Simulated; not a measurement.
# Monolayer WS2 with one O in place of S in a 2 × 2 cell: what a tunnelling microscope would see, part 2 of 3

Aim: relax monolayer WS2 with one O in place of S in a 2 × 2 cell, then simulate its STM images at several biases.

DFT PBE+D3(BJ), scalar-relativistic, plane waves, PAW.

### Step 4. Relaxing the atoms

input.yaml

```yaml
crystal:
  lattice:
    - [6.3210397202, 0.0, 0.0]
    - [-3.1605198601, 5.474180976, 0.0]
    - [0.0, 0.0, 21.1515789945]
  atoms:
    - { symbol: S, position: [0.1666666667, 0.3333333333, 0.4255001484] }
    - { symbol: S, position: [0.1666666667, 0.8333333333, 0.4255001484] }
    - { symbol: S, position: [0.6666666667, 0.3333333333, 0.4255001484] }
    - { symbol: S, position: [0.6666666667, 0.8333333333, 0.4255001484] }
    - { symbol: W, position: [0.3333333333, 0.1666666667, 0.4999996274] }
    - { symbol: W, position: [0.3333333333, 0.6666666667, 0.4999996274] }
    - { symbol: W, position: [0.8333333333, 0.1666666667, 0.4999996274] }
    - { symbol: W, position: [0.8333333333, 0.6666666667, 0.4999996274] }
    - { symbol: O, position: [0.1666666667, 0.3333333333, 0.5744998516], spin: 1.0 }
    - { symbol: S, position: [0.1666666667, 0.8333333333, 0.5744998516] }
    - { symbol: S, position: [0.6666666667, 0.3333333333, 0.5744998516] }
    - { symbol: S, position: [0.6666666667, 0.8333333333, 0.5744998516] }
basis:
  ecutwfc: 420.0
  fft_grid_basis: typed
kpoints:
  mp_grid: { grid: [6, 6, 1] }
hamiltonian:
  xc: pbe
  dispersion: d3bj
  pseudopotentials: { kind: paw }
scf:
  occupations: { method: gaussian, width: 0.05 }
output:
  forces: true
  eigenvalues: true
  populations: true
efield:
  axis: 3
  dipole_correction: true
  ramp_width: 0.04
magnetization:
  spin_polarized: true
relax:
  adjacent_minimum: "off"
  f_tol: 0.04
  max_steps: 40
```

Run with:

```
$ dft run input.yaml --threads 4 --pin off --max-ram 8847MiB --backend cpu --events-out ev --progress --plain --runs-dir out
```

The log of the run:

```text
Warning: RAYON_NUM_THREADS=4 ignored (pool sized by the plan → 4); use --threads N
Engine: dft, aarch64-unknown-linux-gnu
Pseudopotentials: kind: paw
Pseudopotential: S, paw, valence charge 6, recommended cutoff 420 eV (normal), S.paw
Pseudopotential: W, paw, valence charge 14, recommended cutoff 420 eV (normal), W.paw
Pseudopotential: O, paw, valence charge 6, recommended cutoff 420 eV (normal), O.paw
Functional definition: PBE
  parameter kappa = 0.804
  parameter beta = 0.06672455060314922
  exchange = pbe_x(kappa = kappa, mu = beta*pi^2/3)
  correlation = pbe_c(beta = beta)
Crystal: 12 atoms, lattice volume = 731.898 Å³
Basis set: ecut = 420 eV, 14291 PW (Γ), exchange–correlation on 90×90×288 points (8 copies of the dense FFT grid, shifted against one another)
Bands: 65, of which v1, the nominal top of the filled ones, is band 52 counted from 1 (51 counted from 0)
Symmetry: 6 space group operations
k-points: 7 of 36 (time reversal used)
Non-local potential: S, projectors of the file, l = 0: 2, l = 1: 2, l = 2: 2
Non-local potential: W, projectors of the file, l = 0: 3, l = 1: 2, l = 2: 2, l = 3: 1
Non-local potential: O, projectors of the file, l = 0: 2, l = 1: 2, l = 2: 1
PAW form: soft (Blöchl's): semilocal exchange-correlation on the pseudo side does not see the compensation charge
PAW one-centre angular grid: S, 110 points (default); XC on 64 Gauss nodes
PAW one-centre angular grid: W, 590 points (default); XC on 64 Gauss nodes
PAW one-centre angular grid: O, 110 points (default); XC on 64 Gauss nodes
Initial density: superposition of atomic densities (neutral atoms: chi_scale 0, normalization atom)
Starting moments: Σ|m| = 1 μB on 1 of 12 sites
Initial wavefunctions: pseudopotential atomic-orbital guess
Functional: x = pbe(κ = 0.804, μ = 0.2195149727645171), c = pbe(β = 0.06672455060314922)
SCF iter   1: F=—  HF=-48432.121563 eV  |F-HF|=—  |Δ(HF+E_count)|=         —  Δρ=1.80e-2 (↑1.40e-2 ↓1.80e-2)  dr2=6.83e0  dr2_m=3.72e-1  M=0.000 μB ∫|m|=0.532 μB  β_m=0.30  ethr=3.10e-3  p=-0.000 e·Å  D=-1.31e-7 V/Å  ΔV_dip=0.00 eV  dr2_dipole=1.87e-2  V_vac-E_F(+/−)=5.79/5.79 eV  ⟨swp⟩=9.9  Hψ=4380  notcnv=0
Mixer restart at iter 1: flushing history
efield: sawtooth ramp at fractional position 0.9800 (placed from the atoms, in the widest stretch of the axis that holds none; the zero of the levels goes with the place), width 0.0400; the density the first Hamiltonian is built on has a dipole p = -0.000 e·Å; the dipole correction subtracts the counter field D = -1.31e-7 V/Å, which shifts the + side's vacuum level by +0.00 eV against the − side's; the planar-averaged density in the ramp window peaks in size at 1.8e-6 e/Å³
preconditioner: auto → Resta (q_TF=auto, 1.971 Å⁻¹)  ε∞=2.8  [insulator: Δε(μ)=1.641 eV  Ē_g=8.789 eV  σ=0.050 eV  W_gap=1.00  n_scr=78 (ndim 8)  ℏωp=11.6 eV  f_vac=0.675  D(μ)=0.00/eV (n_scr^D=0)  ε∞_Penn≈2.8  vacuum switching on, ρ_ref=5.6e-3 e/Å³]
spin=Collinear: Resta preconditioning applied to the charge; magnetization (m = ρ↑ − ρ↓) channel mixes plain (no charge-response kernel on spin).
SCF iter   2: F=—  HF=-48431.803780 eV  |F-HF|=—  |Δ(HF+E_count)|=   3.18e-1  Δρ=1.08e-2 (↑9.11e-3 ↓1.08e-2)  dr2=2.03e0  dr2_m=2.31e-1  M=0.000 μB ∫|m|=0.453 μB  β_m=0.30  ethr=3.10e-3  p=-0.042 e·Å  D=-1.04e-2 V/Å  ΔV_dip=0.22 eV  dr2_dipole=4.98e-3  V_vac-E_F(+/−)=5.94/5.72 eV  ⟨swp⟩=3.0  Hψ=1608  notcnv=0  defer=72  κ⁻¹=1.0e0(r=1)
SCF iter   3: F=—  HF=-48431.787612 eV  |F-HF|=—  |Δ(HF+E_count)|=   1.62e-2  Δρ=6.39e-3 (↑6.11e-3 ↓6.39e-3)  dr2=5.26e-1  dr2_m=1.17e-1  M=0.000 μB ∫|m|=0.349 μB  β_m=0.30  ethr=1.95e-3  p=-0.072 e·Å  D=-1.77e-2 V/Å  ΔV_dip=0.37 eV  dr2_dipole=3.49e-4  V_vac-E_F(+/−)=5.70/5.32 eV  ⟨swp⟩=2.4  Hψ=1385  notcnv=0  defer=72
density mixer auto → msr1: gapped (density of states about μ 0.08 of a free-electron gas's, 78 screened modes)
SCF iter   4: F=—  HF=-48431.844174 eV  |F-HF|=—  |Δ(HF+E_count)|=   5.66e-2  Δρ=3.11e-3 (↑3.11e-3 ↓2.29e-3)  dr2=6.58e-2  dr2_m=2.92e-2  M=0.000 μB ∫|m|=0.206 μB  β_m=0.48  ethr=5.06e-4  p=-0.090 e·Å  D=-2.21e-2 V/Å  ΔV_dip=0.47 eV  dr2_dipole=2.52e-4  V_vac-E_F(+/−)=5.39/4.93 eV  ⟨swp⟩=3.0  Hψ=1617  notcnv=0  defer=72
SCF iter   5: F=—  HF=-48431.858840 eV  |F-HF|=—  |Δ(HF+E_count)|=         —  Δρ=1.77e-3 (↑1.77e-3 ↓1.51e-3)  dr2=4.12e-2  dr2_m=1.39e-2  M=0.000 μB ∫|m|=0.096 μB  β_m=0.48  ethr=6.33e-5  p=-0.105 e·Å  D=-2.59e-2 V/Å  ΔV_dip=0.55 eV  dr2_dipole=1.43e-3  V_vac-E_F(+/−)=5.40/4.85 eV  ⟨swp⟩=2.0  Hψ=1522  notcnv=0  defer=78
SCF iter   6: F=—  HF=-48431.852716 eV  |F-HF|=—  |Δ(HF+E_count)|=   6.12e-3  Δρ=6.19e-4 (↑6.19e-4 ↓5.26e-4)  dr2=1.20e-3  dr2_m=1.70e-3  M=0.000 μB ∫|m|=0.052 μB  β_m=0.69  ethr=3.96e-5  p=-0.096 e·Å  D=-2.38e-2 V/Å  ΔV_dip=0.50 eV  dr2_dipole=3.05e-6  V_vac-E_F(+/−)=5.32/4.82 eV  ⟨swp⟩=2.0  Hψ=1492  notcnv=0  defer=78
SCF iter   7: F=—  HF=-48431.854820 eV  |F-HF|=—  |Δ(HF+E_count)|=   2.10e-3  Δρ=3.19e-4 (↑2.06e-4 ↓3.19e-4)  dr2=1.82e-3  dr2_m=3.78e-4  M=0.000 μB ∫|m|=0.025 μB  β_m=0.66  ethr=1.16e-6  p=-0.100 e·Å  D=-2.48e-2 V/Å  ΔV_dip=0.52 eV  dr2_dipole=3.85e-4  V_vac-E_F(+/−)=5.32/4.80 eV  ⟨swp⟩=3.1  Hψ=1833  notcnv=0  defer=78
SCF iter   8: F=—  HF=-48431.854699 eV  |F-HF|=—  |Δ(HF+E_count)|=   1.21e-4  Δρ=1.73e-4 (↑9.54e-5 ↓1.73e-4)  dr2=8.90e-4  dr2_m=8.19e-5  M=0.000 μB ∫|m|=0.014 μB  β_m=0.55  ethr=1.16e-6  p=-0.092 e·Å  D=-2.27e-2 V/Å  ΔV_dip=0.48 eV  dr2_dipole=1.56e-4  V_vac-E_F(+/−)=5.30/4.81 eV  ⟨swp⟩=2.0  Hψ=1325  notcnv=0  defer=78
SCF iter   9: F=—  HF=-48431.854629 eV  |F-HF|=—  |Δ(HF+E_count)|=   6.99e-5  Δρ=6.04e-5 (↑5.09e-5 ↓6.04e-5)  dr2=2.54e-5  dr2_m=1.69e-5  M=0.000 μB ∫|m|=0.008 μB  β_m=0.63  ethr=8.56e-7  p=-0.095 e·Å  D=-2.34e-2 V/Å  ΔV_dip=0.50 eV  dr2_dipole=3.68e-7  V_vac-E_F(+/−)=5.30/4.80 eV  ⟨swp⟩=2.0  Hψ=1253  notcnv=0  defer=78
SCF iter  10: F=—  HF=-48431.854651 eV  |F-HF|=—  |Δ(HF+E_count)|=   2.23e-5  Δρ=5.11e-5 (↑3.06e-5 ↓5.11e-5)  dr2=6.07e-5  dr2_m=1.35e-6  M=0.000 μB ∫|m|=0.003 μB  β_m=0.67  ethr=2.44e-8  p=-0.095 e·Å  D=-2.34e-2 V/Å  ΔV_dip=0.50 eV  dr2_dipole=1.21e-6  V_vac-E_F(+/−)=5.30/4.81 eV  ⟨swp⟩=2.8  Hψ=1840  notcnv=0  defer=78
iter 11 did not close the SCF: its close was put off for a magnetic moment that had not settled (scf_convergence_deferred on its scf_iter line)
SCF iter  11: F=-48431.854642 eV  HF=-48431.854646 eV  |F-HF|=3.54e-6  |Δ(HF+E_count)|=   5.33e-6  Δρ=1.20e-5 (↑6.91e-6 ↓1.20e-5)  dr2=4.06e-6  dr2_m=1.42e-7  M=0.000 μB ∫|m|=0.001 μB  β_m=0.84  ethr=2.44e-8  p=-0.095 e·Å  D=-2.35e-2 V/Å  ΔV_dip=0.50 eV  dr2_dipole=1.40e-7  V_vac-E_F(+/−)=5.30/4.81 eV  ⟨swp⟩=14.6  Hψ=4052  notcnv=0
SCF iter  12: F=-48431.854644 eV  HF=-48431.854646 eV  |F-HF|=1.38e-6  |Δ(HF+E_count)|=  2.69e-10  Δρ=6.57e-6 (↑6.57e-6 ↓5.15e-6)  dr2=1.48e-6  dr2_m=9.45e-9  M=0.000 μB ∫|m|=0.000 μB  ethr=3.90e-9  p=-0.095 e·Å  D=-2.35e-2 V/Å  ΔV_dip=0.50 eV  dr2_dipole=1.93e-8  V_vac-E_F(+/−)=5.30/4.81 eV  ⟨swp⟩=2.2  Hψ=2531  notcnv=0
WARN: the starting moments were not kept: the SCF closed with an absolute magnetisation of 3.5e-4 μB, where they sum to 1 μB in size (1 site). That is at most 0.1 of that sum. Measured as dr2_m measures the in/out step, that magnetisation stands 6.6e-9 eV from none, at or under the dr2_threshold of 4.0e-5 eV: it is no larger than a step whose dr2_m would equal this threshold. The system may hold no moment; this SCF shows only that its start led to no more than that. To try another start: raise the starting moments (crystal.atoms[].spin, magnetization.per_species, magnetization.initial_magnetization, or on a non-collinear deck that types none of these the spinor_matrix: blocks that start its atoms; where the total moment is fixed, keep their sum and leave initial_magnetization as it is; typed ones take the place of any that the run laid by itself, positive ones on a crystal's lanthanoids without a Hubbard term where scf.initial_density.shell_occupations: [] is typed) or, if the notice of its spin-set hold's release reads "site moments contracting" or "site moments show no strong build", lengthen the hold (scf.mixing.spin_hold: { on: { confirm: 4 } }). Each may lead to a state that holds a moment. A second SCF, from the converged charge density, with the starting moments and any scf.initial_density.shell_occupations laid on it anew, would have followed, and was not run: the deck does not ask for one (magnetization.retry_lost_moments is false, the default). To let it run, set magnetization.retry_lost_moments: true and run the deck again, where that key's refused combinations let it; where memory then withholds it, that run's warning says so.
SCF 1 converged in 12 iterations: F = -48431.854644 eV  dr2 = 1.48e-6
relax step   1: F+E_penalty+E_count = -48431.85464440 eV  Δ(F+E_penalty+E_count) = +0.000e0 eV  max|allowed force component| = 4.707e0 eV/Å  Δτ_max = 0.0000 Å  (12 SCF iters, dr2 threshold 4.00e-5 eV, accepted)
[... 23 lines left out ...]
relax step   2: F+E_penalty+E_count = -48432.90009175 eV  Δ(F+E_penalty+E_count) = -1.045e0 eV  max|allowed force component| = 3.020e0 eV/Å  Δτ_max = 0.1950 Å  (10 SCF iters, dr2 threshold 1.00e-4 eV, accepted)
[... 17 lines left out ...]
relax step   3: F+E_penalty+E_count = -48433.31554216 eV  Δ(F+E_penalty+E_count) = -4.155e-1 eV  max|allowed force component| = 4.054e-1 eV/Å  Δτ_max = 0.1969 Å  (9 SCF iters, dr2 threshold 1.00e-4 eV, accepted)
[... 17 lines left out ...]
relax step   4: F+E_penalty+E_count = -48433.34330661 eV  Δ(F+E_penalty+E_count) = -2.776e-2 eV  max|allowed force component| = 1.673e-1 eV/Å  Δτ_max = 0.0485 Å  (9 SCF iters, dr2 threshold 1.03e-5 eV, accepted)
[... 12 lines left out ...]
relax step   5: F+E_penalty+E_count = -48433.34596885 eV  Δ(F+E_penalty+E_count) = -2.662e-3 eV  max|allowed force component| = 9.566e-3 eV/Å  Δτ_max = 0.0079 Å  (6 SCF iters, dr2 threshold 1.75e-6 eV, accepted)
[... 10 lines left out ...]
relax step   6: F+E_penalty+E_count = -48433.34596892 eV  Δ(F+E_penalty+E_count) = -7.375e-8 eV  max|allowed force component| = 9.488e-3 eV/Å  Δτ_max = 0.0000 Å  (3 SCF iters, accepted)
SCF converged after 3 iterations
Stability not checked: this state was not tested for a lower state beside it, because the mixer in use, unlike msr1, does not test its closes by its own steps (another_mixer; see scf.mixing.algorithm and scf.lower_state_search)
Magnetization: 0.0000 μB (52.0000 up, 52.0000 down)
Absolute magnetization: 0.0000 μB (∫|ρ↑−ρ↓|, with the PAW one-centre terms)
Spin contamination: 0.0000 ħ² per cell (⟨S²⟩ above its minimum at these occupations)
Per-site moments (μB) at R_I (Å): [(1.963825306058657e-7, 0.9979187820127504), (9.449143807909298e-8, 0.9927027898326523), (9.44914379940084e-8, 0.9927027898326524), (9.44914380257167e-8, 0.9927027898326523), (-4.779667724489047e-7, 0.8613757508315703), (-4.77966772563878e-7, 0.8613757508315703), (-4.779667724761531e-7, 0.8613757508315706), (6.606733520069429e-7, 0.9950400532379102), (1.0396642351018775e-6, 0.8613757508315703), (7.924056090695009e-8, 0.9950400532379102), (7.924056083201568e-8, 0.9950400532379102), (7.924056089217915e-8, 0.9950400532379104)]
Free energy (F): -48433.345969 eV
Harris-Foulkes:  -48433.345969 eV  (|F-HF|=7.59e-9)
Internal energy: -48433.345969 eV  (E = F + TS)
E sigma→0 (E₀):  -48433.345969 eV
Fermi energy:    -0.046163 eV
Dipole field:    D = -0.010746 V/Å  (p = -0.043466 e·Å, saw-weighted, corrected)
Work function:   Φ+ = 4.8880 eV   Φ− = 4.6607 eV
Levels:          The Fermi level and band energies are counted from a zero that moves with the ramp; work functions are not
--- Per-component energies (eV) ---
  E_band       = -2026.172728
  E_kinetic    = 2724.746941
  E_local      = -70097.704773  (includes V_loc(G=0)·N_el)
  E_nonlocal   = 247.846623
  E_hartree    = 33665.413779
  E_xc         = -1821.779118
  E_vxc        = -1662.015939  (∫ρ·V_xc dr)
  E_paw        = -38609.250076  (= ΣΔE_a)
  E_vpaw       = -569.886033  (= ΣTr[D̂ρ^β])
  E_aug_tail   = 0.002179  (compensation charges beyond the density's cutoff)
  E_efield     = 0.000234  (sawtooth field / dipole correction)
  E_vefield    = 0.013639  (∫n·V_field dr)
  E_ewald      = 25460.748347
  E_disp       = -3.370104  (pairwise vdW)
  E_smearing   = -0.000000  (= −TS)
  E_closure    = -0.000000  (closes the sum)
  Σ components = -48433.345969   (vs F -48433.345969, Δ=0.00e0)
--- Forces (eV/Å), atoms counted from 1 ---
  atom   1  S      0.00000000     0.00000000     0.00341196
  atom   2  S      0.00259588     0.00149873     0.00374069
  atom   3  S     -0.00000000    -0.00299746     0.00374069
  atom   4  S     -0.00259588     0.00149873     0.00374069
  atom   5  W      0.00614471    -0.00354765    -0.00114819
  atom   6  W     -0.00000000     0.00709530    -0.00114819
  atom   7  W     -0.00614471    -0.00354765    -0.00114819
  atom   8  W      0.00000000     0.00000000     0.00948991
  atom   9  O      0.00000000     0.00000000    -0.00635382
  atom  10  S      0.00062107     0.00035858    -0.00476791
  atom  11  S      0.00000000    -0.00071715    -0.00476791
  atom  12  S     -0.00062107     0.00035858    -0.00476791
  max |Σ_I F_I| component: 2.18e-5 eV/Å
--- Band table (eV; the first three rows and the last of 14) ---
  k-point 0 ↑: bands = ["-75.1785", "-75.1628", "-75.1628", "-74.9789", "-39.7101", "-39.5796", "-39.5796", "-39.4214", "-39.3813", "-39.3813", "-39.3400", "-39.3340", "-39.3340", "-39.2219", "-39.1878", "-39.1878", "-19.8098", "-15.5372", "-14.0814", "-13.7068", "-13.7068", "-13.5887", "-13.3513", "-13.3513", "-7.6168", "-7.5617", "-7.5617", "-7.4503", "-6.2976", "-6.2976", "-6.1759", "-5.8463", "-5.4226", "-5.4226", "-5.2493", "-5.2493", "-4.3935", "-4.0260", "-4.0260", "-3.3949", "-3.1691", "-3.0878", "-3.0878", "-3.0114", "-3.0114", "-2.3678", "-2.3678", "-2.3256", "-2.0175", "-1.8867", "-1.8867", "-0.7699", "1.6478", "1.6478", "1.8054", "1.8054", "1.9101", "1.9829", "1.9829", "2.1651", "2.2185", "2.2185", "2.5234", "3.0864", "3.0864"]
[... 3 lines left out ...]
--- Relaxed structure (6 steps of the walk, 6 accepted, 0 SCFs on fresh bases) ---
  F+E_penalty+E_count = -48433.34596892 eV   max|allowed force component| = 9.488e-3 eV/Å
  atoms:
    - { symbol: S, position: [0.1666666666666667, 0.33333333333333337, 0.42376644215748366] }
    - { symbol: S, position: [0.1708698196585699, 0.835434909829285, 0.4284192064162613] }
    - { symbol: S, position: [0.6645650901707151, 0.32913018034143016, 0.4284192064162613] }
    - { symbol: S, position: [0.6645650901707151, 0.835434909829285, 0.4284192064162613] }
    - { symbol: W, position: [0.32842978539391143, 0.17157021460608854, 0.501680584363143] }
    - { symbol: W, position: [0.3284297853939115, 0.656859570787823, 0.501680584363143] }
    - { symbol: W, position: [0.843140429212177, 0.17157021460608854, 0.501680584363143] }
    - { symbol: W, position: [0.8333333333333334, 0.6666666666666667, 0.5022030758991904] }
    - { symbol: O, position: [0.1666666666666667, 0.33333333333333337, 0.5539845290167846] }
    - { symbol: S, position: [0.16737324498913642, 0.8336866224945683, 0.5765816967294427] }
    - { symbol: S, position: [0.6663133775054318, 0.3326267550108637, 0.5765816967294427] }
    - { symbol: S, position: [0.6663133775054318, 0.8336866224945683, 0.5765816967294427] }
--- Löwdin populations: 12 sites ---
  site symbol       q [e]    m [muB]
     0      S      6.1292     0.0000
     1      S      6.1054     0.0000
     2      S      6.1054     0.0000
     3      S      6.1054     0.0000
     4      W     13.3732    -0.0000
     5      W     13.3732    -0.0000
     6      W     13.3732    -0.0000
     7      W     13.5369     0.0000
     8      O      6.5974     0.0000
     9      S      6.1256     0.0000
    10      S      6.1256     0.0000
    11      S      6.1256     0.0000
  spilling = 0.008885 (of n_electrons = 104.000000)
```

Run time: 1.8 min. Hardware: 4 threads of Arm Neoverse V2, shared host; peak memory 1.7 GiB.

Step by step:

| step | E - E(step 1) (eV/cell) | largest force component (eV/Å) |
| --- | --- | --- |
| 1 | 0.0000 | 4.7066 |
| 2 | -1.0454 | 3.0198 |
| 3 | -1.4609 | 0.4054 |
| 4 | -1.4887 | 0.1673 |
| 5 | -1.4913 | 0.0096 |
| 6 | -1.4913 | 0.0095 |

Step 1 is the start.

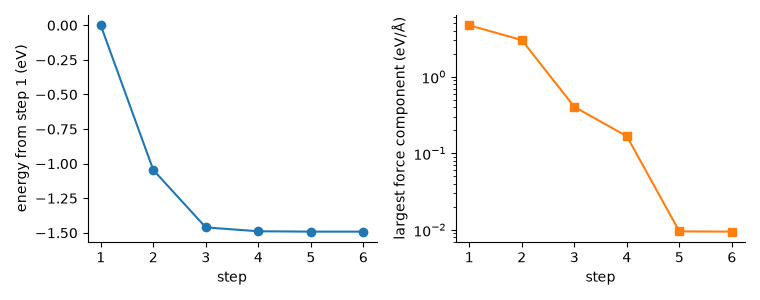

Energy and largest force along the relaxation.

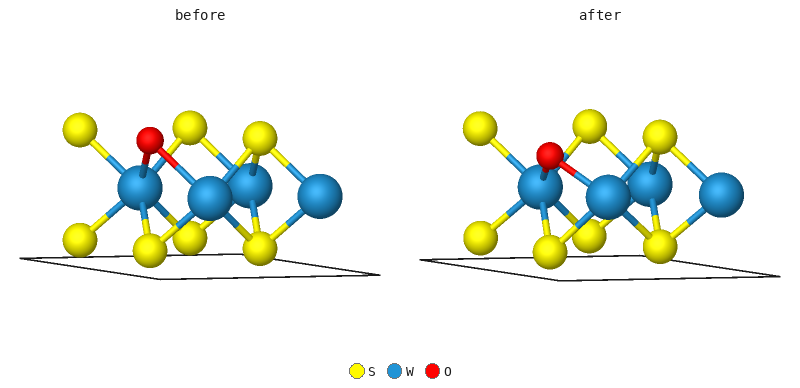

The structure before (left) and after (right) the relaxation, drawn at the same scale.

From the log: gap on the mesh 1.45 eV; dipole along +c -0.043 e·Å per cell.

[end of part 2 of 3]
